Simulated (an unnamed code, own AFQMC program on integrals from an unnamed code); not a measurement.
# CH₃N₂ (doublet): quantum Monte Carlo beside coupled cluster at distance N1–H4 along a hydrogen transfer = 1.012 Å, cc-pVDZ

Aim: compute CH₃N₂ (doublet) with auxiliary-field quantum Monte Carlo on the same integrals as coupled cluster, and set the energies side by side.

Method: cc-pVDZ, frozen cores; program: unnamed code, Gaussian basis, and an in-house AFQMC program on its integrals; all values are calculated.

To be run: PBE (unrestricted); r2SCAN (unrestricted); PBE0 (unrestricted); CCSD(T) on UHF; B3LYP (unrestricted); wB97M-V (unrestricted); B2PLYP (unrestricted); CCSDT(Q) on UHF; CCSD(T) on UHF; CCSD(T) on UHF; PBE (unrestricted); r2SCAN (unrestricted); PBE0 (unrestricted); B3LYP (unrestricted); wB97M-V (unrestricted); B2PLYP (unrestricted); Phaseless AFQMC, CISD trial on UHF; CCSD(T) on ROHF; CCSDT(Q) on ROHF; Phaseless AFQMC, CISD trial on ROHF.

1 further run of the same task is left out (it didn't finish).

**1. The geometry**

The geometry derives from fragments relaxed apart (PBE0/def2-TZVP) and kept rigid, so it is no stationary point. A hydrogen atom is moved between rigid fragments.

6 atoms, charge 0, spin multiplicity 2.

Atoms are counted from 1 here; the program's logs count them from 0.

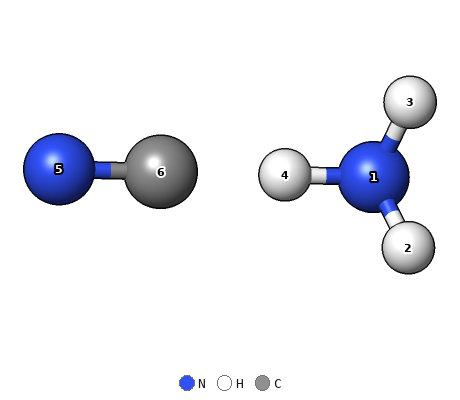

The geometry (nitrogen blue, hydrogen white, carbon grey); atoms are numbered from 1 in the order of the file.

**2. PBE (unrestricted)**

The input, in.yaml:

```yaml
crystal:
  periodic: [false, false, false]
  atoms:
    - {symbol: N, position_ang: [-1.858313, -0.013242, -0.020610]}
    - {symbol: H, position_ang: [-2.155593, 0.954591, -0.020610]}
    - {symbol: H, position_ang: [-2.155592, -0.415541, 0.859649]}
    - {symbol: H, position_ang: [-0.845853, -0.013242, -0.020611]}
    - {symbol: N, position_ang: [1.735771, -0.013241, -0.020611]}
    - {symbol: C, position_ang: [0.575687, -0.013241, -0.020611]}
basis:
  gaussian: {orbitals: cc-pVDZ}
magnetization: {spin_polarized: true, initial_magnetization: 1}
hamiltonian: {xc: {name: PBE}}
output: {orbitals: {seedname: orbitals}}
```

Launch:

```sh
$ dft run in.yaml --threads 1 --pin off --events-out ev --progress --plain --max-ram 5632MiB --backend cpu
```

Output:

```text
Functional definition: PBE
  name "PBE"
  cite "Perdew, Burke & Ernzerhof, Phys. Rev. Lett. 77, 3865 (1996) doi:10.1103/PhysRevLett.77.3865"
  parent pbe
  parameter kappa = 0.804
  parameter beta = 0.06672455060314922
  exchange = pbe_x(kappa = kappa, mu = beta*pi^2/3)
  correlation = pbe_c(beta = beta)
750 factors; their error is unknown
mean field evaluation 1: about -4050.1113 eV, gradient 4.2e1 eV
mean field evaluation 2: about -4026.7700 eV, gradient 8.1e1 eV
mean field evaluation 4: about -4056.8639 eV, gradient 9.0e0 eV
mean field evaluation 8: about -4057.3003 eV, gradient 1.8e-1 eV
mean field evaluation 16: about -4057.2769 eV, gradient 4.7e-4 eV
mean field evaluation 32: about -4057.2769 eV, gradient 2.9e-5 eV
mean field -4057.27690363 eV, -149.1021760875 hartree, gradient 2.9e-5 eV, S^2 0.753379; 1 other end points of the search recorded, 0 dependent functions left out
reference -4057.27692699 eV, -149.1021769458 hartree; 12, 11 occupied and 45, 46 virtual orbitals, 750 factors
Total energy: -4057.27692699 eV, -149.1021769458 hartree
```

It took 1.5 s on 1 thread of AMD EPYC 7R13 (Zen 3), shared host; peak memory 0.72 GiB.

From the report: ⟨S²⟩ of the determinant 0.753 (pure doublet: 0.75).

**3. r2SCAN (unrestricted)**

Changes to in.yaml since step 2:

```diff
@@ -12,3 +12,2 @@
 magnetization: {spin_polarized: true, initial_magnetization: 1}
-hamiltonian: {xc: {name: PBE}}
-output: {orbitals: {seedname: orbitals}}
+hamiltonian: {xc: {name: r2SCAN}}
```

Same command.

Output:

```text
Functional definition: r2SCAN
  name "r2SCAN"
  cite "Furness, Kaplan, Ning, Perdew & Sun, J. Phys. Chem. Lett. 11, 8208 (2020) doi:10.1021/acs.jpclett.0c02405"
  cite "Furness, Kaplan, Ning, Perdew & Sun, J. Phys. Chem. Lett. 11, 9248 (2020) doi:10.1021/acs.jpclett.0c03077"
  parent r2scan
  parameter k0 = 0.174
  parameter k1 = 0.065
  parameter a1 = 4.9479
  exchange = r2scan_x(k0 = k0, k1 = k1, a1 = a1)
  correlation = r2scan_c
750 factors; their error is unknown
mean field evaluation 1: about -4053.8056 eV, gradient 3.9e1 eV
mean field evaluation 2: about -4036.8636 eV, gradient 7.1e1 eV
mean field evaluation 4: about -4059.5685 eV, gradient 7.6e0 eV
mean field evaluation 8: about -4059.8507 eV, gradient 1.4e-1 eV
mean field evaluation 16: about -4059.8509 eV, gradient 5.3e-4 eV
mean field evaluation 32: about -4059.8509 eV, gradient 7.1e-5 eV
mean field -4059.85088223 eV, -149.1967680563 hartree, gradient 7.1e-5 eV, S^2 0.758743; 1 other end points of the search recorded, 0 dependent functions left out
reference -4059.85088873 eV, -149.1967682950 hartree; 12, 11 occupied and 45, 46 virtual orbitals, 750 factors
Total energy: -4059.85088873 eV, -149.1967682950 hartree
```

Wall time 2.8 s (1 thread of AMD EPYC 7R13 (Zen 3), shared host); peak memory 0.72 GiB.

From the report: ⟨S²⟩ of the determinant 0.759 (pure doublet: 0.75).

**4. PBE0 (unrestricted)**

Changes to in.yaml since step 3:

```diff
@@ -12,2 +12,3 @@
 magnetization: {spin_polarized: true, initial_magnetization: 1}
-hamiltonian: {xc: {name: r2SCAN}}
+hamiltonian: {xc: {name: PBE0}}
+output: {orbitals: {seedname: orbitals}}
```

The command is unchanged.

Output:

```text
Functional definition: PBE0
  name "PBE0"
  cite "Adamo & Barone, J. Chem. Phys. 110, 6158 (1999) doi:10.1063/1.478522"
  cite "Perdew, Burke & Ernzerhof, Phys. Rev. Lett. 77, 3865 (1996) doi:10.1103/PhysRevLett.77.3865"
  parent pbe
  parameter a = 0.25
  parameter kappa = 0.804
  parameter beta = 0.06672455060314922
  exchange = (1 - a)*pbe_x(kappa = kappa, mu = beta*pi^2/3) + a*exact_x
  correlation = pbe_c(beta = beta)
535 factors; integrals over basis functions are off by at most 1.1e-3 eV
mean field evaluation 1: about -4052.2499 eV, gradient 3.4e1 eV
mean field evaluation 2: about -4044.0556 eV, gradient 5.5e1 eV
mean field evaluation 4: about -4056.8956 eV, gradient 4.0e0 eV
mean field evaluation 8: about -4057.1581 eV, gradient 6.3e-1 eV
mean field evaluation 16: about -4057.1622 eV, gradient 2.7e-3 eV
mean field -4057.16224398 eV, -149.0979624229 hartree, gradient 3.3e-5 eV, S^2 0.760454; 0 other end points of the search recorded, 0 dependent functions left out
reference -4057.16226049 eV, -149.0979630297 hartree; 12, 11 occupied and 45, 46 virtual orbitals, 535 factors
Total energy: -4057.16226049 eV, -149.0979630297 hartree
```

It took 1.3 s on 1 thread of AMD EPYC 7R13 (Zen 3), shared host; peak memory 0.72 GiB.

From the report: ⟨S²⟩ of the determinant 0.760 (pure doublet: 0.75).

**5. CCSD(T) on UHF**

Changes to in.yaml since step 4:

```diff
@@ -12,3 +12,2 @@
 magnetization: {spin_polarized: true, initial_magnetization: 1}
-hamiltonian: {xc: {name: PBE0}}
-output: {orbitals: {seedname: orbitals}}
+correlation: {method: ccsd_t, electrons: outside_noble_gas, hamiltonian_folder: ham}
```

Launch:

```sh
$ dft run in.yaml --threads 1 --pin off --events-out ev --progress --plain --max-ram 16896MiB --backend cuda --devices 0, --max-vram 18GiB
```

Output, cut to the lines that bear on the results:

```text
Functional definition: HF
  name "HF"
  cite "Fock, Z. Phys. 61, 126 (1930) doi:10.1007/BF01340294"
  parent pbe
[...]
535 factors; integrals over basis functions are off by at most 1.1e-3 eV
[...]
mean field -4037.70274847 eV, -148.3828391529 hartree, gradient 3.7e-6 eV, S^2 1.065543; 8 other end points of the search recorded, 0 dependent functions left out
determinant -4037.70274847 eV, -148.3828391529 hartree, with singles and doubles -4050.68412641 eV, -148.8598959931 hartree
determinant -4036.17740110 eV, -148.3267836712 hartree, with singles and doubles -4048.42500466 eV, -148.7768748003 hartree
determinant -4036.13795294 eV, -148.3253339780 hartree, with singles and doubles -4048.34126846 eV, -148.7737975515 hartree
3 core orbitals not correlated: weight in the atoms' cores, before any rotation towards them, 1.000 or more for the frozen orbitals, at most 0.000 for the correlated occupied ones
reference -4037.70274847 eV, -148.3828391529 hartree; 9, 8 occupied and 45, 46 virtual orbitals, 535 factors
second order -11.72253954 eV of doubles, -0.00000000 eV of singles
cycle   1  -12.98291868 eV  change   -1.5e-3 eV  update   5.7e-3
[...]
cycle  13  -12.99124732 eV  change    4.2e-6 eV  update   2.2e-6
perturbative correction -0.48853196 eV, -0.0179532183 hartree
Total energy: -4051.18252774 eV, -148.8782119043 hartree
```

Wall time 6.5 s (1 × NVIDIA H100 80GB HBM3 with 1 thread of AMD EPYC 7R13 (Zen 3), shared host); peak host memory 0.83 GiB.

From the report: ⟨S²⟩ of the determinant 1.066 (pure doublet: 0.75); correlation -13.4798 eV; T1 0.054; largest double amplitude 0.09.

This run also writes the integrals to the folder ham.

**6. B3LYP (unrestricted)**

Changes to in.yaml since step 5:

```diff
@@ -12,2 +12,2 @@
 magnetization: {spin_polarized: true, initial_magnetization: 1}
-correlation: {method: ccsd_t, electrons: outside_noble_gas, hamiltonian_folder: ham}
+hamiltonian: {xc: {name: B3LYP}}
```

Launch:

```sh
$ dft run in.yaml --threads 1 --pin off --events-out ev --progress --plain --max-ram 5632MiB --backend cpu
```

Output, cut to the lines that bear on the results:

```text
Functional definition: B3LYP
  name "B3LYP"
  cite "Stephens, Devlin, Chabalowski & Frisch, J. Phys. Chem. 98, 11623 (1994) doi:10.1021/j100096a001"
  cite "Becke, Phys. Rev. A 38, 3098 (1988) doi:10.1103/PhysRevA.38.3098"
  cite "Lee, Yang & Parr, Phys. Rev. B 37, 785 (1988) doi:10.1103/PhysRevB.37.785"
  cite "Vosko, Wilk & Nusair, Can. J. Phys. 58, 1200 (1980) doi:10.1139/p80-159"
[...]
535 factors; integrals over basis functions are off by at most 1.1e-3 eV
[...]
mean field -4062.06911134 eV, -149.2782864724 hartree, gradient 1.8e-5 eV, S^2 0.757835; 0 other end points of the search recorded, 0 dependent functions left out
reference -4062.06928994 eV, -149.2782930360 hartree; 12, 11 occupied and 45, 46 virtual orbitals, 535 factors
Total energy: -4062.06928994 eV, -149.2782930360 hartree
```

Run time: 1.2 s. Hardware: 1 thread of AMD EPYC 7R13 (Zen 3), shared host; peak memory 0.72 GiB.

From the report: ⟨S²⟩ of the determinant 0.758 (pure doublet: 0.75).

**7. wB97M-V (unrestricted)**

Changes to in.yaml since step 6:

```diff
@@ -12,2 +12,3 @@
 magnetization: {spin_polarized: true, initial_magnetization: 1}
-hamiltonian: {xc: {name: B3LYP}}
+hamiltonian: {xc: {name: wB97M-V}}
+output: {orbitals: {seedname: orbitals}}
```

The command is unchanged.

Output, cut to the lines that bear on the results:

```text
Functional definition: wB97M-V
  name "wB97M-V"
  cite "Mardirossian & Head-Gordon, J. Chem. Phys. 144, 214110 (2016) doi:10.1063/1.4952647"
  cite "Becke, J. Chem. Phys. 107, 8554 (1997) doi:10.1063/1.475007"
  cite "Vydrov & Van Voorhis, J. Chem. Phys. 133, 244103 (2010) doi:10.1063/1.3521275"
  # Of w^i u^j: cxij and so on, Table III.
[...]
  gx(w, u) = 1 - cx + cx01*u + cx10*w
  gss(w, u) = css00 + css04*u^4 + css10*w + css20*w^2 + css43*w^4*u^3
  gos(w, u) = cos00 + cos10*w + (cos20 + cos21*u)*w^2 + (cos60 + cos61*u)*w^6
[...]
      + integral(e_c_pw_mod_opposite_spin*gos(b97_w_opposite, b97_u_opposite)) + vv10(b, c)
535 factors; integrals over basis functions are off by at most 1.1e-3 eV
159 factors; integrals over basis functions are off by at most 1.5e-5 eV
[...]
mean field -4060.23015917 eV, -149.2107062265 hartree, gradient 7.9e-5 eV, S^2 0.758944; 0 other end points of the search recorded, 0 dependent functions left out
reference -4060.23018513 eV, -149.2107071806 hartree; 12, 11 occupied and 45, 46 virtual orbitals, 535 factors
Total energy: -4060.23018513 eV, -149.2107071806 hartree
```

Wall time 4.6 s (1 thread of AMD EPYC 7R13 (Zen 3), shared host); peak memory 0.72 GiB.

From the report: ⟨S²⟩ of the determinant 0.759 (pure doublet: 0.75).

**8. B2PLYP (unrestricted)**

Changes to in.yaml since step 7:

```diff
@@ -12,3 +12,3 @@
 magnetization: {spin_polarized: true, initial_magnetization: 1}
-hamiltonian: {xc: {name: wB97M-V}}
-output: {orbitals: {seedname: orbitals}}
+hamiltonian: {xc: {name: B2PLYP}}
+correlation: {electrons: outside_noble_gas}
```

Same command.

Output, cut to the lines that bear on the results:

```text
Functional definition: B2PLYP
  name "B2PLYP"
  cite "Grimme, J. Chem. Phys. 124, 034108 (2006) doi:10.1063/1.2148954"
  cite "Becke, Phys. Rev. A 38, 3098 (1988) doi:10.1103/PhysRevA.38.3098"
  cite "Lee, Yang & Parr, Phys. Rev. B 37, 785 (1988) doi:10.1103/PhysRevB.37.785"
[...]
535 factors; integrals over basis functions are off by at most 1.1e-3 eV
[...]
mean field -4053.67565043 eV, -148.9698324733 hartree, gradient 4.0e-6 eV, S^2 0.781954; 2 other end points of the search recorded, 0 dependent functions left out
3 core orbitals not correlated: weight in the atoms' cores, before any rotation towards them, 1.000 or more for the frozen orbitals, at most 0.000 for the correlated occupied ones
reference -4053.67576037 eV, -148.9698365134 hartree; 9, 8 occupied and 45, 46 virtual orbitals, 535 factors
second order -15.87471375 eV of doubles, -0.00000000 eV of singles
Total energy: -4057.96193308 eV, -149.1273504553 hartree
```

Wall time 1.9 s (1 thread of AMD EPYC 7R13 (Zen 3), shared host); peak memory 0.72 GiB.

From the report: ⟨S²⟩ of the determinant 0.782 (pure doublet: 0.75).

**9. CCSDT(Q) on UHF**

Changes to in.yaml since step 8:

```diff
@@ -12,3 +12,2 @@
 magnetization: {spin_polarized: true, initial_magnetization: 1}
-hamiltonian: {xc: {name: B2PLYP}}
-correlation: {electrons: outside_noble_gas}
+correlation: {method: ccsdt_q, electrons: outside_noble_gas}
```

Launch:

```sh
$ dft run in.yaml --threads 1 --pin off --events-out ev --progress --plain --max-ram 16896MiB --backend cuda --devices 0, --max-vram 18GiB
```

Output, cut to the lines that bear on the results:

```text
Functional definition: HF
  name "HF"
  cite "Fock, Z. Phys. 61, 126 (1930) doi:10.1007/BF01340294"
  parent pbe
[...]
1058 factors; integrals over basis functions are off by at most 1.8e-7 eV
[...]
mean field -4037.70279697 eV, -148.3828409352 hartree, gradient 3.7e-6 eV, S^2 1.065542; 8 other end points of the search recorded, 0 dependent functions left out
determinant -4037.70279697 eV, -148.3828409352 hartree, with singles and doubles -4050.68415326 eV, -148.8598969801 hartree
determinant -4036.17744357 eV, -148.3267852318 hartree, with singles and doubles -4048.42503082 eV, -148.7768757618 hartree
determinant -4036.13799505 eV, -148.3253355254 hartree, with singles and doubles -4048.34129398 eV, -148.7737984894 hartree
3 core orbitals not correlated: weight in the atoms' cores, before any rotation towards them, 1.000 or more for the frozen orbitals, at most 0.000 for the correlated occupied ones
reference -4037.70279697 eV, -148.3828409352 hartree; 9, 8 occupied and 45, 46 virtual orbitals, 1058 factors
second order -11.72254705 eV of doubles, -0.00000000 eV of singles
cycle   1  -12.04132137 eV  change   -3.2e-1 eV  update   1.3e-1
[...]
cycle  24  -13.53424236 eV  change   -1.4e-6 eV  update   1.5e-6
perturbative correction -0.06156069 eV, -0.0022623136 hartree
Total energy: -4051.29860001 eV, -148.8824774817 hartree
```

Run time: 10 s. Hardware: 1 × NVIDIA H100 80GB HBM3 with 1 thread of AMD EPYC 7R13 (Zen 3), shared host; peak host memory 0.93 GiB.

From the report: ⟨S²⟩ of the determinant 1.066 (pure doublet: 0.75); correlation -13.5958 eV; T1 0.058; largest double amplitude 0.10.

**10. CCSD(T) on UHF**

Changes to in.yaml since step 9:

```diff
@@ -10,4 +10,4 @@
 basis:
-  gaussian: {orbitals: cc-pVDZ}
+  gaussian: {orbitals: def2-TZVPP}
 magnetization: {spin_polarized: true, initial_magnetization: 1}
-correlation: {method: ccsdt_q, electrons: outside_noble_gas}
+correlation: {method: ccsd_t, electrons: outside_noble_gas}
```

Same command.

Output, cut to the lines that bear on the results:

```text
Functional definition: HF
  name "HF"
  cite "Fock, Z. Phys. 61, 126 (1930) doi:10.1007/BF01340294"
  parent pbe
[...]
812 factors; integrals over basis functions are off by at most 1.3e-3 eV
[...]
mean field -4039.03078335 eV, -148.4316435347 hartree, gradient 1.7e-6 eV, S^2 1.077877; 8 other end points of the search recorded, 0 dependent functions left out
determinant -4039.03078335 eV, -148.4316435347 hartree, with singles and doubles -4054.66952272 eV, -149.0063566064 hartree
determinant -4037.63294387 eV, -148.3802738812 hartree, with singles and doubles -4052.67350743 eV, -148.9330043972 hartree
determinant -4037.59378314 eV, -148.3788347509 hartree, with singles and doubles -4052.58635469 eV, -148.9298015931 hartree
3 core orbitals not correlated: weight in the atoms' cores, before any rotation towards them, 1.000 or more for the frozen orbitals, at most 0.000 for the correlated occupied ones
reference -4039.03078335 eV, -148.4316435347 hartree; 9, 8 occupied and 123, 124 virtual orbitals, 812 factors
second order -14.46603350 eV of doubles, -0.00000000 eV of singles
cycle   1  -15.50221860 eV  change    -1.0e0 eV  update   2.7e-2
[...]
cycle  15  -15.57025817 eV  change   -1.2e-5 eV  update   3.4e-6
perturbative correction -0.76171058 eV, -0.0279923475 hartree
Total energy: -4055.36275210 eV, -149.0318323159 hartree
```

Wall time 8 s (1 × NVIDIA H100 80GB HBM3 with 1 thread of AMD EPYC 7R13 (Zen 3), shared host); peak host memory 0.89 GiB.

From the report: ⟨S²⟩ of the determinant 1.078 (pure doublet: 0.75); correlation -16.3320 eV; T1 0.054; largest double amplitude 0.06.

**11. CCSD(T) on UHF**

Changes to in.yaml since step 10:

```diff
@@ -10,3 +10,3 @@
 basis:
-  gaussian: {orbitals: def2-TZVPP}
+  gaussian: {orbitals: "def2-QZVPP.json"}
 magnetization: {spin_polarized: true, initial_magnetization: 1}
```

Same command.

Output, cut to the lines that bear on the results:

```text
Functional definition: HF
  name "HF"
  cite "Fock, Z. Phys. 61, 126 (1930) doi:10.1007/BF01340294"
  parent pbe
[...]
1579 factors; integrals over basis functions are off by at most 9.4e-4 eV
[...]
mean field -4039.20919401 eV, -148.4382000055 hartree, gradient 2.9e-6 eV, S^2 1.079738; 8 other end points of the search recorded, 0 dependent functions left out
determinant -4039.20919401 eV, -148.4382000055 hartree, with singles and doubles -4055.82826613 eV, -149.0489396413 hartree
determinant -4037.82987427 eV, -148.3875109400 hartree, with singles and doubles -4053.89101765 eV, -148.9777470727 hartree
determinant -4037.79103919 eV, -148.3860837773 hartree, with singles and doubles -4053.80579219 eV, -148.9746150948 hartree
3 core orbitals not correlated: weight in the atoms' cores, before any rotation towards them, 1.000 or more for the frozen orbitals, at most 0.000 for the correlated occupied ones
reference -4039.20919401 eV, -148.4382000055 hartree; 9, 8 occupied and 249, 250 virtual orbitals, 1579 factors
second order -15.45778497 eV of doubles, -0.00000000 eV of singles
cycle   1  -16.29969648 eV  change    -1.5e0 eV  update   3.0e-2
[...]
cycle  15  -16.39734643 eV  change   -1.1e-5 eV  update   4.6e-6
perturbative correction -0.83970148 eV, -0.0308584603 hartree
Total energy: -4056.44624192 eV, -149.0716498325 hartree
```

It took 21 s on 1 × NVIDIA H100 80GB HBM3 with 1 thread of AMD EPYC 7R13 (Zen 3), shared host; peak host memory 1.3 GiB.

From the report: ⟨S²⟩ of the determinant 1.080 (pure doublet: 0.75); correlation -17.2370 eV; T1 0.054; largest double amplitude 0.05.

**12. PBE (unrestricted)**

Changes to in.yaml since step 11:

```diff
@@ -10,4 +10,5 @@
 basis:
-  gaussian: {orbitals: "def2-QZVPP.json"}
+  gaussian: {orbitals: def2-TZVP}
 magnetization: {spin_polarized: true, initial_magnetization: 1}
-correlation: {method: ccsd_t, electrons: outside_noble_gas}
+hamiltonian: {xc: {name: PBE}}
+output: {orbitals: {seedname: orbitals}}
```

Launch:

```sh
$ dft run in.yaml --threads 1 --pin off --events-out ev --progress --plain --max-ram 5632MiB --backend cpu
```

Output:

```text
Functional definition: PBE
  name "PBE"
  cite "Perdew, Burke & Ernzerhof, Phys. Rev. Lett. 77, 3865 (1996) doi:10.1103/PhysRevLett.77.3865"
  parent pbe
  parameter kappa = 0.804
  parameter beta = 0.06672455060314922
  exchange = pbe_x(kappa = kappa, mu = beta*pi^2/3)
  correlation = pbe_c(beta = beta)
622 factors; their error is unknown
mean field evaluation 1: about -4048.9797 eV, gradient 5.1e1 eV
mean field evaluation 2: about -4018.4233 eV, gradient 9.3e1 eV
mean field evaluation 4: about -4058.2924 eV, gradient 1.0e1 eV
mean field evaluation 8: about -4058.7724 eV, gradient 1.1e-1 eV
mean field evaluation 16: about -4058.7600 eV, gradient 3.5e-3 eV
mean field evaluation 32: about -4055.9277 eV, gradient 1.6e-5 eV
mean field -4058.75999289 eV, -149.1566786123 hartree, gradient 1.2e-5 eV, S^2 0.754098; 4 other end points of the search recorded, 0 dependent functions left out
reference -4058.76002118 eV, -149.1566796520 hartree; 12, 11 occupied and 99, 100 virtual orbitals, 622 factors
Total energy: -4058.76002118 eV, -149.1566796520 hartree
```

Wall time 4.8 s (1 thread of AMD EPYC 7R13 (Zen 3), shared host); peak memory 0.73 GiB.

From the report: ⟨S²⟩ of the determinant 0.754 (pure doublet: 0.75).

**13. r2SCAN (unrestricted)**

Changes to in.yaml since step 12:

```diff
@@ -12,3 +12,2 @@
 magnetization: {spin_polarized: true, initial_magnetization: 1}
-hamiltonian: {xc: {name: PBE}}
-output: {orbitals: {seedname: orbitals}}
+hamiltonian: {xc: {name: r2SCAN}}
```

Same command.

Output:

```text
Functional definition: r2SCAN
  name "r2SCAN"
  cite "Furness, Kaplan, Ning, Perdew & Sun, J. Phys. Chem. Lett. 11, 8208 (2020) doi:10.1021/acs.jpclett.0c02405"
  cite "Furness, Kaplan, Ning, Perdew & Sun, J. Phys. Chem. Lett. 11, 9248 (2020) doi:10.1021/acs.jpclett.0c03077"
  parent r2scan
  parameter k0 = 0.174
  parameter k1 = 0.065
  parameter a1 = 4.9479
  exchange = r2scan_x(k0 = k0, k1 = k1, a1 = a1)
  correlation = r2scan_c
622 factors; their error is unknown
mean field evaluation 1: about -4053.0305 eV, gradient 4.7e1 eV
mean field evaluation 2: about -4032.1462 eV, gradient 8.1e1 eV
mean field evaluation 4: about -4060.8649 eV, gradient 8.6e0 eV
mean field evaluation 8: about -4061.2291 eV, gradient 2.1e-1 eV
mean field evaluation 16: about -4061.2165 eV, gradient 1.1e-3 eV
mean field evaluation 32: about -4060.5682 eV, gradient 4.1e0 eV
mean field -4061.21648942 eV, -149.2469531948 hartree, gradient 6.9e-5 eV, S^2 0.760714; 1 other end points of the search recorded, 0 dependent functions left out
reference -4061.21649857 eV, -149.2469535310 hartree; 12, 11 occupied and 99, 100 virtual orbitals, 622 factors
Total energy: -4061.21649857 eV, -149.2469535310 hartree
```

Run time: 5 s. Hardware: 1 thread of AMD EPYC 7R13 (Zen 3), shared host; peak memory 0.73 GiB.

From the report: ⟨S²⟩ of the determinant 0.761 (pure doublet: 0.75).

(Continued in part 2 of 2.)
